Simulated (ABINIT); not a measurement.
**Positron calculation, with input and output: Tc (part 1 of 2)**

System: Tc (P6₃/mmc, 4 atoms in the cell).
Method: Kohn-Sham DFT of a periodic cell, PBE, JTH PAW PBE v2.0, no spin polarisation (ABINIT 10.8.3).

The structure derives from a Materials Project entry.

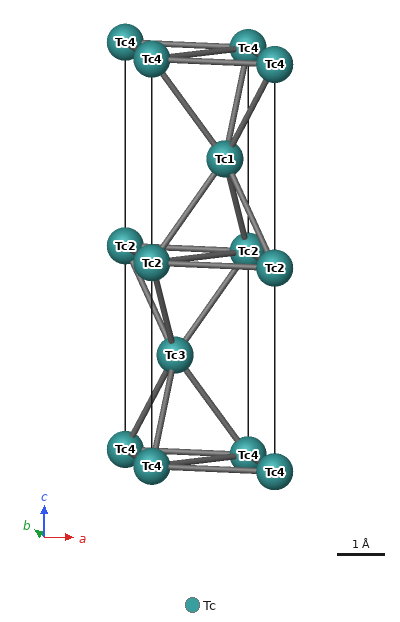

*The input geometry (ball-and-stick view of the cell of the calculation, seen slightly off an axis; atoms are numbered from 1 in the order of the input). An atom can appear more than once, as a periodic image.*

### The input
```
ndtset 2

pp_dirpath "./"
pseudos "Tc.GGA_PBE-JTH.xml"

acell 2.75755735 2.757557341 8.76778462 Angstrom
rprim
     1.0000000000     0.0000000000     0.0000000000
    -0.4999999998     0.8660254039     0.0000000000
     0.0000000000     0.0000000000     1.0000000000
ntypat 1
znucl 43
natom 4
typat 1 1 1 1
chkprim 0
chksymtnons 0
tolsym 1.0e-6
xred
            2/3            1/3            3/4
            0.0            0.0            1/2
            1/3            2/3            1/4
            0.0            0.0            0.0

ecut 17.0
pawecutdg 34.0
ecutsm 0.5

ixc 11

nstep 80

iomode 3
prteig 0
prtebands 0
prtwf 0

kptopt1 1
ngkpt1 8 8 2
nshiftk1 1
shiftk1 0.0 0.0 0.0
nband1 36
occopt1 6
tsmear1 0.00499791
tolvrs1 1.0e-10
prtden1 1

positron2 1
ixcpositron2 11
getden2 1
kptopt2 0
nkpt2 1
kpt2 0.0 0.0 0.0
nband2 1
occopt2 2
occ2 1.0
posocc2 1.0
toldfe2 1.0e-7
nline2 10
nnsclo2 2
optforces2 0
optstress2 0
prtden2 0
```

Machine: 1 thread of Intel Xeon (Granite Rapids), 128 GiB of memory available, shared host.

Run as:
```bash
abinit run.abi > log 2>&1
```

### What the program printed
```
.Version 10.8.3 of ABINIT
 DATASET    1 : space group P6_3/m m c (#194); Bravais hP (primitive hexag.)
================================================================================
 Values of the parameters that define the memory need for DATASET  1.
     intxc =       0    ionmov =       0      iscf =      17    lmnmax =      18
     lnmax =       6     mgfft =      64  mpssoang =       3    mqgrid =    4350
     natom =       4  nloc_mem =       2    nspden =       1   nspinor =       1
    nsppol =       1      nsym =      24    n1xccc =       1    ntypat =       1
    occopt =       6   xclevel =       2
       mpw =        1323          nfft =       25600          nkpt =          20
 PAW method is used; the additional fine FFT grid is defined by:
   mgfftf=        90    nfftf =     81000
================================================================================
================================================================================

 DATASET    2 : space group P6_3/m m c (#194); Bravais hP (primitive hexag.)
================================================================================
 Values of the parameters that define the memory need for DATASET  2.
     intxc =       0    ionmov =       0      iscf =      17    lmnmax =      18
     lnmax =       6     mgfft =      64  mpssoang =       3    mqgrid =    4350
     natom =       4  nloc_mem =       2    nspden =       1   nspinor =       1
    nsppol =       1      nsym =      24    n1xccc =       1    ntypat =       1
    occopt =       2   xclevel =       2
       mpw =         634          nfft =       25600          nkpt =           1
 PAW method is used; the additional fine FFT grid is defined by:
   mgfftf=        90    nfftf =     81000
================================================================================
================================================================================

--------------------------------------------------------------------------------
------------- Echo of variables that govern the present computation ------------
--------------------------------------------------------------------------------
 -outvars: echo values of preprocessed input variables --------
            acell      5.2110281680E+00  5.2110281510E+00  1.6568711663E+01 Bohr
              amu      9.89062000E+01
          chkprim           0
      chksymtnons           0
             ecut      1.70000000E+01 Hartree
           ecutsm      5.00000000E-01 Hartree
           getden1          0
           getden2          1
              ixc          11
      ixcpositron1          1
      ixcpositron2         11
           jdtset        1    2
           kptopt1          1
           kptopt2          0
         kptrlatt        8    0    0      0    8    0      0    0    2
          kptrlen1     3.31374233E+01
          kptrlen2     3.00000000E+01
            natom           4
            nband1         36
            nband2          1
           ndtset           2
            ngfft          20      20      64
          ngfftdg          30      30      90
             nkpt1         20
             nkpt2          1
            nline1          4
            nline2         10
           nnsclo1          0
           nnsclo2          2
            nstep          80
             nsym          24
           ntypat           1
           occopt1          6
           occopt2          2
        optforces1          2
        optforces2          0
        optstress1          1
        optstress2          0
        pawecutdg      3.40000000E+01 Hartree
         positron1          0
         positron2          1
           prtden1          1
           prtden2          0
        prtebands           0
           prteig           0
            prtwf           0
            rprim      1.0000000000E+00  0.0000000000E+00  0.0000000000E+00
                      -4.9999999980E-01  8.6602540390E-01  0.0000000000E+00
                       0.0000000000E+00  0.0000000000E+00  1.0000000000E+00
           shiftk1     0.00000000E+00  0.00000000E+00  0.00000000E+00
           shiftk2     5.00000000E-01  5.00000000E-01  5.00000000E-01
          spgroup         194
           toldfe1     0.00000000E+00 Hartree
           toldfe2     1.00000000E-07 Hartree
           tolsym      1.00000000E-06
           tolvrs1     1.00000000E-10
           tolvrs2     0.00000000E+00
           tsmear1     4.99791000E-03 Hartree
           tsmear2     1.00000000E-02 Hartree
            typat      1  1  1  1
           useylm           1
           xangst      1.3787786767E+00  7.9603823667E-01  6.5758384650E+00
                       0.0000000000E+00  0.0000000000E+00  4.3838923100E+00
                       3.3676745449E-09  1.5920764733E+00  2.1919461550E+00
                       0.0000000000E+00  0.0000000000E+00  0.0000000000E+00
            xcart      2.6055140872E+00  1.5042942531E+00  1.2426533747E+01
                       0.0000000000E+00  0.0000000000E+00  8.2843558314E+00
                       6.3639825710E-09  3.0085885061E+00  4.1421779157E+00
                       0.0000000000E+00  0.0000000000E+00  0.0000000000E+00
             xred      6.6666666667E-01  3.3333333333E-01  7.5000000000E-01
                       0.0000000000E+00  0.0000000000E+00  5.0000000000E-01
                       3.3333333333E-01  6.6666666667E-01  2.5000000000E-01
                       0.0000000000E+00  0.0000000000E+00  0.0000000000E+00
            znucl       43.00000

================================================================================

 chkinp: Checking input parameters for consistency, jdtset=   1.

 chkinp: Checking input parameters for consistency, jdtset=   2.

================================================================================
== DATASET  1 ==================================================================

--- !DatasetInfo
iteration_state: {dtset: 1, }
dimensions: {natom: 4, nkpt: 20, mband: 36, nsppol: 1, nspinor: 1, nspden: 1, mpw: 1323, }
cutoff_energies: {ecut:  17.0, pawecutdg:  34.0, }
electrons: {nelect:   6.00000000E+01, charge:   0.00000000E+00, occopt:   6.00000000E+00, tsmear:   4.99791000E-03, }
meta: {optdriver: 0, ionmov: 0, optcell: 0, iscf: 17, paral_kgb: 0, }
...

 Exchange-correlation functional for the present dataset will be:
  GGA: Perdew-Burke-Ernzerhof functional - ixc=11
  J.P.Perdew, K.Burke, M.Ernzerhof, PRL 77, 3865 (1996)

 Real(R)+Recip(G) space primitive vectors, cartesian coordinates (Bohr,Bohr^-1):
 R(1)=  5.2110282  0.0000000  0.0000000  G(1)=  0.1919007  0.1107939  0.0000000
 R(2)= -2.6055141  4.5128828  0.0000000  G(2)=  0.0000000  0.2215879  0.0000000
 R(3)=  0.0000000  0.0000000 16.5687117  G(3)=  0.0000000  0.0000000  0.0603547
 Unit cell volume ucvol=  3.8964240E+02 bohr^3
 Angles (23,13,12)=  9.00000000E+01  9.00000000E+01  1.20000000E+02 degrees

 Coarse grid specifications (used for wave-functions):

 getcut: wavevector=  0.0000  0.0000  0.0000  ngfft=  20  20  64
         ecut(hartree)=     17.000   => boxcut(ratio)=   2.06784

 Fine grid specifications (used for densities):

 getcut: wavevector=  0.0000  0.0000  0.0000  ngfft=  30  30  90
         ecut(hartree)=     34.000   => boxcut(ratio)=   2.06942

--- Pseudopotential description ------------------------------------------------
- pspini: atom type   1  psp file is ./Tc.GGA_PBE-JTH.xml
 Pseudopotential format is: paw10
 basis_size (lnmax)=  6 (lmn_size= 18), orbitals=   0   0   1   1   2   2
 Spheres core radius: rc_sph= 2.20875973
 Shapefunction is SIN type: shapef(r)=[sin(pi*r/rshp)/(pi*r/rshp)]**2
 Radius for shape functions =  2.00096507
 Compensation charge density is not taken into account in XC energy/potential

   4.34841712E+03                                ecore*ucvol(ha*bohr**3)
--------------------------------------------------------------------------------

================================================================================

--- !BeginCycle
iteration_state: {dtset: 1, }
solver: {iscf: 17, nstep: 80, nline: 4, wfoptalg: 10, }
tolerances: {tolvrs: 1.00E-10, }
...

     iter   Etot(hartree)      deltaE(h)  residm     nres2
 ETOT  1  -325.47756170657    -3.255E+02 9.490E-01 2.484E+01
 ETOT  2  -326.10830266722    -6.307E-01 3.845E-02 4.534E+00
 ETOT  3  -326.10855931601    -2.566E-04 9.216E-03 1.235E+00
 ETOT  4  -326.12715632463    -1.860E-02 1.147E-02 9.929E+00
 ETOT  5  -326.10761048443     1.955E-02 3.760E-03 5.889E-02
 ETOT  6  -326.10797050630    -3.600E-04 1.265E-03 4.401E-03
 ETOT  7  -326.10797022866     2.776E-07 2.178E-04 1.478E-03
 ETOT  8  -326.10796905450     1.174E-06 8.243E-04 8.141E-05
 ETOT  9  -326.10796902152     3.298E-08 1.635E-04 2.194E-05
 ETOT 10  -326.10796898747     3.405E-08 8.255E-04 1.762E-06
 ETOT 11  -326.10796898549     1.972E-09 1.525E-04 2.733E-07
 ETOT 12  -326.10796898546     3.405E-11 3.925E-04 8.309E-08
 ETOT 13  -326.10796898533     1.296E-10 2.213E-04 1.246E-09
 ETOT 14  -326.10796898533    -8.527E-13 1.475E-04 6.979E-11

 At SCF step   14       nres2   =  6.98E-11 < tolvrs=  1.00E-10 =>converged.

 Cartesian components of stress tensor (hartree/bohr^3)
  sigma(1 1)= -2.58257447E-06  sigma(3 2)=  0.00000000E+00
  sigma(2 2)= -2.58239517E-06  sigma(3 1)=  0.00000000E+00
  sigma(3 3)=  1.19532360E-05  sigma(2 1)= -6.05795086E-11

--- !ResultsGS
iteration_state: {dtset: 1, }
comment   : Summary of ground state results
lattice_vectors:
- [  5.2110282,   0.0000000,   0.0000000, ]
- [ -2.6055141,   4.5128828,   0.0000000, ]
- [  0.0000000,   0.0000000,  16.5687117, ]
lattice_lengths: [   5.21103,    5.21103,   16.56871, ]
lattice_angles: [ 90.000,  90.000, 120.000, ] # degrees, (23, 13, 12)
lattice_volume:   3.8964240E+02
convergence: {deltae: -8.527E-13, res2:  6.979E-11, residm:  1.475E-04, diffor: null, }
etotal    :  -3.26107969E+02
entropy   :   0.00000000E+00
fermie    :   6.27564217E-01
cartesian_stress_tensor: # hartree/bohr^3
- [ -2.58257447E-06,  -6.05795086E-11,   0.00000000E+00, ]
- [ -6.05795086E-11,  -2.58239517E-06,   0.00000000E+00, ]
- [  0.00000000E+00,   0.00000000E+00,   1.19532360E-05, ]
pressure_GPa:  -6.6573E-02
xred      :
- [  6.6667E-01,   3.3333E-01,   7.5000E-01, Tc]
- [  0.0000E+00,   0.0000E+00,   5.0000E-01, Tc]
- [  3.3333E-01,   6.6667E-01,   2.5000E-01, Tc]
- [  0.0000E+00,   0.0000E+00,   0.0000E+00, Tc]
cartesian_forces: # hartree/bohr
- [ -1.32280455E-26,   7.63721568E-27,   9.52229626E-32, ]
- [ -0.00000000E+00,  -0.00000000E+00,  -3.17409875E-32, ]
- [  1.32280455E-26,  -7.63721568E-27,  -3.17409875E-32, ]
- [ -0.00000000E+00,  -0.00000000E+00,  -3.17409875E-32, ]
force_length_stats: {min:   3.17409875E-32, max:   1.52744313E-26, mean:   7.63723151E-27, }
...

 Integrated electronic density in atomic spheres:
 ------------------------------------------------
 Atom  Sphere_radius  Integrated_density
    1        2.20876         12.49899821
    2        2.20876         12.50778599
    3        2.20876         12.49899821
    4        2.20876         12.50778599

================================================================================

 ----iterations are completed or convergence reached----

 Mean square residual over all n,k,spin=   50.967E-08; max=  14.747E-05
 reduced coordinates (array xred) for    4 atoms
       0.666666666667      0.333333333333      0.750000000000
       0.000000000000      0.000000000000      0.500000000000
       0.333333333333      0.666666666667      0.250000000000
       0.000000000000      0.000000000000      0.000000000000
 rms dE/dt=  3.9798E-26; max dE/dt=  6.8932E-26; dE/dt below (all hartree)
    1       0.000000000000     -0.000000000000     -0.000000000000
    2       0.000000000000      0.000000000000      0.000000000000
    3      -0.000000000000      0.000000000000      0.000000000000
    4       0.000000000000      0.000000000000      0.000000000000
```

Timing: the ABINIT run behind this (4 atoms in its input) took 26 s of wall time on one thread of Intel Xeon 6975P-C (Granite Rapids). The machine was shared with other jobs, which can slow a run.
